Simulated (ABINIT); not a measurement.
**A GW run on MgO (P6_3mc) in ABINIT, with inputs changed**

Aim: change inputs of a GW run on MgO (P6_3mc) and see what moves.

Program: ABINIT 10.8.3. Level of theory: PBEsol and many-body steps on it, plane waves. Results are calculated unless marked as measured.

## (1) Starting point

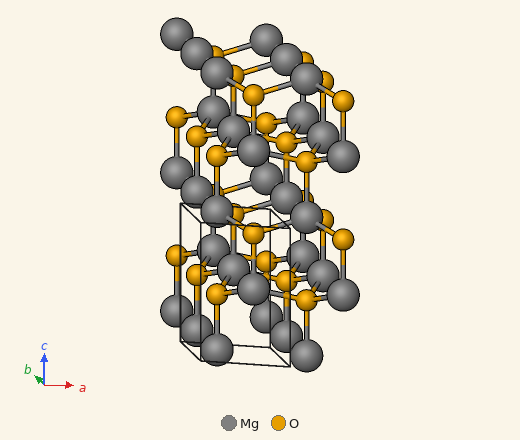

Start, viewed slightly off an axis; magnesium grey, oxygen orange. 2×3×2 cells are drawn. Some periodic images of atoms are drawn too.

The cell and positions are those that the Materials Project relaxed with its own functionals (PBE, PBE+U or r2SCAN), kept fixed. This is not the form that MgO usually takes at ambient conditions.

## (2) Screening, 3×3×2 mesh, 81 bands, screening to 152.4 eV

This step: ABINIT 10.8.3; RPA screening on PBEsol, plane waves, norm-conserving pseudopotentials.

The RPA dielectric matrix is built and inverted for each q.

Contents of run.abi:

```
acell 3*1.0 Angstrom
rprim 
  3.307786986490 0.000000000027 0.000000000000
  -1.653893493269 2.864627560595 0.000000000000
  0.000000000000 0.000000000000 4.982881670000
ntypat 2
znucl 12 8
natom 4
typat 1 1 2 2
xred 
  0.333333333333 0.666666666667 0.002159740000
  0.666666666667 0.333333333333 0.502159740000
  0.333333333333 0.666666666667 0.402440260000
  0.666666666667 0.333333333333 0.902440260000
pp_dirpath "pseudos"
pseudos "Mg.upf, O.upf"
ecut 38
ngkpt 3 3 2
nshiftk 1
shiftk 0 0 0
kptopt 1
chksymbreak 0
istwfk *1
occopt 1
irdwfk 1
optdriver 3
nband 81
ecuteps 5.6
inclvkb 2
awtr 1
symchi 1
indata_prefix "in"
outdata_prefix "out"
tmpdata_prefix "tmp"
```

On the command line:

```bash
$ OMP_NUM_THREADS=1 mpirun -n 4 abinit run.abi > log
```

Output:

```text
.Version 10.8.3 of ABINIT. v10.8.2 released Aug 2026.

 Symmetries : space group P6_3 m c (#186); Bravais hP (primitive hexag.)
[... echo of the input left out ...]
== DATASET  1 ==================================================================
-   mpi_nproc: 4, omp_nthreads: 1 (-1 if OMP is not activated)

--- !DatasetInfo
iteration_state: {dtset: 1, }
dimensions: {natom: 4, nkpt: 6, mband: 81, nsppol: 1, nspinor: 1, nspden: 1, mpw: 3588, }
cutoff_energies: {ecut:  38.0, pawecutdg:  -1.0, }
electrons: {nelect:   3.20000000E+01, charge:   0.00000000E+00, occopt:   1.00000000E+00, tsmear:   1.00000000E-02, }

 SCREENING: Calculation of the susceptibility and dielectric matrices

 Based on a program developped by R.W. Godby, V. Olevano, G. Onida, and L. Reining.
 Incorporated in ABINIT by V. Olevano, G.-M. Rignanese, and M. Torrent.
.Using double precision arithmetic ; gwpc =  8

[... cell and pseudopotentials left out ...]
--------------------------------------------------------------------------------

 ==== K-mesh for the wavefunctions ====
 Number of points in the irreducible wedge :     6
[... list of points left out ...]
 Together with 12 symmetry operations and time-reversal symmetry
 yields    18 points in the full Brillouin Zone.

 ==== Q-mesh for the screening function ====
 Number of points in the irreducible wedge :     6
[... list of points left out ...]
 Together with 12 symmetry operations and time-reversal symmetry
 yields    18 points in the full Brillouin Zone.

 setmesh: FFT mesh size selected  =    24x   24x   40
          total number of points  =        23040

 vcoul_init : cutoff-mode = AUXILIARY_FUNCTION
 q-points for optical limit:   1
     1)      0.000010    0.000020    0.000030

- screening: taking advantage of time-reversal symmetry
- Maximum band index for partially occupied states nbvw = 16
- Remaining bands to be divided among processors   nbcw = 65
- Number of bands treated by each node ~16

 Number of electrons calculated from density =   32.0000; Expected =   32.0000
 average of density, n =  0.100431
 r_s =    1.3346
 omega_plasma =   30.5696 [eV]

 calculating chi0 at frequencies [eV] :
  1    0.000000E+00    0.000000E+00
  2    0.000000E+00    3.056956E+01

--------------------------------------------------------------------------------
  q-point number  1        q = ( 0.000000, 0.000000, 0.000000) [r.l.u.]
--------------------------------------------------------------------------------
[... chi0 elements left out ...]
 For q-point:  0.000010 0.000020 0.000030
  dielectric constant =   3.1508
  dielectric constant without local fields =   3.3959

  Average fulfillment of the sum rule on Im[epsilon] for q-point    1 :     45.98  [%]
[... wings left out ...]
  q-point number  2        q = ( 0.333333, 0.000000, 0.000000) [r.l.u.]
--------------------------------------------------------------------------------
[... chi0 elements left out ...]
  Average fulfillment of the sum rule on Im[epsilon] for q-point    2 :     51.57  [%]

 [... 4 further q-points ...]
```

It took 8.8 s on 4 MPI ranks of Arm Neoverse V2, shared host; peak memory 0.59 GiB.

Numbers from this step:

```
ε∞ with local fields, on this mesh, along the program's q direction : 3.151
the same without local fields                                       : 3.396
plasma frequency                                                    : 30.57 eV
plane waves in the screening matrix                                 : 197
```

Local fields lower ε∞ by 7 %. On a Γ-centred mesh this coarse the value itself is usually too large, while a short band sum pulls it down.

## (3) Base

The self-energy is evaluated for the states that the input lists, and the levels follow from it, in one-shot runs by the linearised quasiparticle equation.

This step: G0W0 on PBEsol, plane waves, norm-conserving pseudopotentials.

Edit run.abi of step 2 so:

```diff
@@ -25,8 +25,15 @@
 irdwfk 1
-optdriver 3
+optdriver 4
 nband 81
+gwcalctyp 0
+ecutsigx 38
+symsigma 1
+nkptgw 1
+kptgw 
+  0.0000000000 0.0000000000 0.0000000000
+bdgw 
+  14 18
 ecuteps 5.6
-inclvkb 2
-awtr 1
-symchi 1
+irdscr 1
+ppmodel 1
 indata_prefix "in"
```

Output:

```text
.Version 10.8.3 of ABINIT. v10.8.2 released Aug 2026.

 Symmetries : space group P6_3 m c (#186); Bravais hP (primitive hexag.)
[... echo of the input left out ...]
== DATASET  1 ==================================================================
-   mpi_nproc: 4, omp_nthreads: 1 (-1 if OMP is not activated)

--- !DatasetInfo
iteration_state: {dtset: 1, }
dimensions: {natom: 4, nkpt: 6, mband: 81, nsppol: 1, nspinor: 1, nspden: 1, mpw: 3588, }
cutoff_energies: {ecut:  38.0, pawecutdg:  -1.0, }
electrons: {nelect:   3.20000000E+01, charge:   0.00000000E+00, occopt:   1.00000000E+00, tsmear:   1.00000000E-02, }

 SIGMA: Calculation of the GW corrections

 Based on a program developped by R.W. Godby, V. Olevano, G. Onida, and L. Reining.
 Incorporated in ABINIT by V. Olevano, G.-M. Rignanese, and M. Torrent.
.Using double precision arithmetic ; gwpc =  8

[... cell and pseudopotentials left out ...]
--------------------------------------------------------------------------------

 ==== K-mesh for the wavefunctions ====
 Number of points in the irreducible wedge :     6
[... list of points left out ...]
 Together with 12 symmetry operations and time-reversal symmetry
 yields    18 points in the full Brillouin Zone.

 ==== Q-mesh for screening function ====
 Number of points in the irreducible wedge :     6
[... list of points left out ...]
 Together with 12 symmetry operations and time-reversal symmetry
 yields    18 points in the full Brillouin Zone.

 vcoul_init : cutoff-mode = AUXILIARY_FUNCTION
 q-points for optical limit:   1
     1)      0.000010    0.000020    0.000030
 setmesh: FFT mesh size selected  =    32x   32x   54
          total number of points  =        55296

 Number of electrons calculated from density =   32.0000; Expected =   32.0000
 average of density, n =  0.100431
 r_s =    1.3346
 omega_plasma =   30.5696 [eV]

 === KS Band Gaps ===
  >>>> For spin  1
   Minimum direct gap =   3.3649 [eV], located at k-point      :   0.0000  0.0000  0.0000
   Fundamental gap    =   3.3649 [eV], Top of valence bands at :   0.0000  0.0000  0.0000
                                       Bottom of conduction at :   0.0000  0.0000  0.0000
 SIGMA fundamental parameters:
 PLASMON POLE MODEL  1
 number of plane-waves for SigmaX                 3549
 number of plane-waves for SigmaC and W            197
 number of plane-waves for wavefunctions          3549
 number of bands                                    81
 number of independent spin polarizations            1
 number of spinorial components                      1
 number of k-points in IBZ                           6
 number of q-points in IBZ                           6
 number of symmetry operations                      12
 number of k-points in BZ                           18
 number of q-points in BZ                           18
 number of frequencies for dSigma/dE                 9
 frequency step for dSigma/dE [eV]                0.25
 number of omega for Sigma on real axis              0
 max omega for Sigma on real axis  [eV]           0.00
 zcut for avoiding poles [eV]                     0.10

 EPSILON^-1 parameters (SCR file):
 dimension of the eps^-1 matrix on file            197
 dimension of the eps^-1 matrix used               197
 number of plane-waves for wavefunctions          3549
 number of bands                                    81
 number of q-points in IBZ                           6
 number of frequencies                               2
 number of real frequencies                          1
 number of imag frequencies                          1

 matrix elements of self-energy operator (all in [eV])

 Perturbative Calculation

--- !SelfEnergy_ee
iteration_state: {dtset: 1, }
kpoint     : [   0.000,    0.000,    0.000, ]
spin       : 1
KS_gap     :    3.365
QP_gap     :    5.343
Delta_QP_KS:    1.978
data: !SigmaeeData |
     Band     E0 <VxcDFT>   SigX SigC(E0)      Z dSigC/dE  Sig(E)    E-E0       E
       14   1.814 -19.089 -24.713   4.357   0.789  -0.268 -20.089  -0.999   0.815
       15   1.814 -19.089 -24.713   4.357   0.789  -0.268 -20.089  -0.999   0.815
       16   2.259 -19.448 -24.889   4.290   0.791  -0.265 -20.358  -0.910   1.349
       17   5.624 -10.879  -6.575  -3.051   0.853  -0.173  -9.811   1.068   6.692
       18  10.677 -10.754  -5.463  -3.637   0.855  -0.170  -9.340   1.414  12.091

== END DATASET(S) ==============================================================
================================================================================

 -outvars: echo values of variables after computation  --------
           etotal      0.0000000000E+00
            nband          81
             nkpt           6
          spgroup         186
 [... the other variables as echoed above ...]

 Calculation completed.
```

Wall time 3 s (4 MPI ranks); peak memory 0.14 GiB.

This step gave:

* G0W0 gap on the points computed: 5.343 eV
* starting gap on the mesh: 3.365 eV
* k of the valence top: 0, 0, 0
* k of the conduction bottom: 0, 0, 0
* Z at the valence top: 0.791
* Z at the conduction bottom: 0.853
* least direct G0W0 gap on the computed points: 5.343 eV

The gap on the mesh goes from 3.36 eV to 5.34 eV, a correction of +1.98 eV.

## (4) Coulomb singularity

Edit run.abi of step 3 so:

```diff
@@ -38,2 +38,3 @@
 ppmodel 1
+gw_icutcoul 7
 indata_prefix "in"
```

Output:

```text
.Version 10.8.3 of ABINIT. v10.8.2 released Aug 2026.

 Symmetries : space group P6_3 m c (#186); Bravais hP (primitive hexag.)
[... echo of the input left out ...]
== DATASET  1 ==================================================================
-   mpi_nproc: 4, omp_nthreads: 1 (-1 if OMP is not activated)

--- !DatasetInfo
iteration_state: {dtset: 1, }
dimensions: {natom: 4, nkpt: 6, mband: 81, nsppol: 1, nspinor: 1, nspden: 1, mpw: 3588, }
cutoff_energies: {ecut:  38.0, pawecutdg:  -1.0, }
electrons: {nelect:   3.20000000E+01, charge:   0.00000000E+00, occopt:   1.00000000E+00, tsmear:   1.00000000E-02, }

 SIGMA: Calculation of the GW corrections

 Based on a program developped by R.W. Godby, V. Olevano, G. Onida, and L. Reining.
 Incorporated in ABINIT by V. Olevano, G.-M. Rignanese, and M. Torrent.
.Using double precision arithmetic ; gwpc =  8

[... cell and pseudopotentials left out ...]
--------------------------------------------------------------------------------

 ==== K-mesh for the wavefunctions ====
 Number of points in the irreducible wedge :     6
[... list of points left out ...]
 Together with 12 symmetry operations and time-reversal symmetry
 yields    18 points in the full Brillouin Zone.

 ==== Q-mesh for screening function ====
 Number of points in the irreducible wedge :     6
[... list of points left out ...]
 Together with 12 symmetry operations and time-reversal symmetry
 yields    18 points in the full Brillouin Zone.

 vcoul_init : cutoff-mode = AUX_GB
 q-points for optical limit:   1
     1)      0.000010    0.000020    0.000030
 setmesh: FFT mesh size selected  =    32x   32x   54
          total number of points  =        55296

 Number of electrons calculated from density =   32.0000; Expected =   32.0000
[...]
number of q-points in IBZ                           6
 number of symmetry operations                      12
 number of k-points in BZ                           18
 number of q-points in BZ                           18
 number of frequencies for dSigma/dE                 9
 frequency step for dSigma/dE [eV]                0.25
 number of omega for Sigma on real axis              0
 max omega for Sigma on real axis  [eV]           0.00
 zcut for avoiding poles [eV]                     0.10

 EPSILON^-1 parameters (SCR file):
 dimension of the eps^-1 matrix on file            197
 dimension of the eps^-1 matrix used               197
 number of plane-waves for wavefunctions          3549
 number of bands                                    81
 number of q-points in IBZ                           6
 number of frequencies                               2
 number of real frequencies                          1
 number of imag frequencies                          1

 matrix elements of self-energy operator (all in [eV])

 Perturbative Calculation

--- !SelfEnergy_ee
iteration_state: {dtset: 1, }
kpoint     : [   0.000,    0.000,    0.000, ]
spin       : 1
KS_gap     :    3.365
QP_gap     :    5.370
Delta_QP_KS:    2.005
data: !SigmaeeData |
     Band     E0 <VxcDFT>   SigX SigC(E0)      Z dSigC/dE  Sig(E)    E-E0       E
       14   1.814 -19.089 -24.848   4.403   0.787  -0.270 -20.157  -1.067   0.747
       15   1.814 -19.089 -24.848   4.403   0.787  -0.270 -20.157  -1.067   0.747
       16   2.259 -19.448 -25.024   4.336   0.789  -0.267 -20.426  -0.978   1.280
       17   5.624 -10.879  -6.575  -3.097   0.851  -0.175  -9.852   1.027   6.651
       18  10.677 -10.754  -5.463  -3.683   0.853  -0.172  -9.382   1.372  12.049

== END DATASET(S) ==============================================================
================================================================================

 -outvars: echo values of variables after computation  --------
           etotal      0.0000000000E+00
            nband          81
             nkpt           6
          spgroup         186
 [... the other variables as echoed above ...]

 Calculation completed.
```

Run time: 2.9 s. Hardware: 4 MPI ranks; peak memory 0.14 GiB; 11 s of CPU time.

Numbers from this step:

```yaml
g0w0_gap_on_the_points_computed: 5.371 eV
starting_gap_on_the_mesh: 3.365 eV
k_of_the_valence_top: 0, 0, 0
k_of_the_conduction_bottom: 0, 0, 0
z_at_the_valence_top: 0.789
z_at_the_conduction_bottom: 0.851
least_direct_g0w0_gap_on_the_computed_points: 5.371 eV
```

Against G0W0 in ABINIT (3×3×2 mesh, 81 bands, screening to 152.4 eV, Godby-Needs plasmon pole), the gap moves by +0.028 eV.

## (5) The runs together

Times are wall times on 4 MPI ranks of Arm Neoverse V2, shared host, good to a factor of about two. A run's time includes the screening step that it read.

```
                run   mesh  bands  screening cutoff (eV)  DFT gap (eV)  gap on the mesh (eV)  direct (eV)  ε∞ used  time
               base  3×3×2     81                  152.4         3.365                 5.343        5.343     3.15  12 s
Coulomb singularity  3×3×2     81                  152.4         3.365                 5.371        5.371     3.15  12 s
```

## (6) Results

- base: 5.343 eV
- Coulomb singularity: 5.371 eV
- known limits: not at the basis limit; coarse k mesh

In words: Coulomb singularity: +0.028 eV against base (keys changed: gw_icutcoul). Bands and cutoff are finite, so the gap is not at the basis limit. The miss can reach some tenths of an eV and take either sign; the mesh is an error of its own. In the G0W0 runs levels were corrected at 1 k point alone, so a gap called «on the mesh» is the least over those, and an edge elsewhere would be missed. The 3×3×2 mesh is coarse for this cell, which bears on the long-range parts of exchange and screening.

[Paths, hosts, dates, memory and timing lines, banners, echoed tables and standing remarks are left out of the program output.]

[Logs are printed without paths, hosts, clocks, repeated set-up lines and the standing remarks that a program may print on its own settings, such as how far it seeks lower states.]

[Runs of the session that timed out or met a known fault of the program may be left out.]

[Hosts, paths, dates, database ids (printed as entryN), source tags and the programs' standing remarks are cut or masked in the printed files.]

[G0W0 gaps are taken among the corrected bands and points alone; a level outside them can change the order at an edge.]

[Where the unnamed code stands beside ABINIT at settings called matched, ABINIT's density can come from a denser mesh and the files from another edition; pairs whose starting gaps differed by over 0.03 eV were left out, so agreement reads better than it is.]
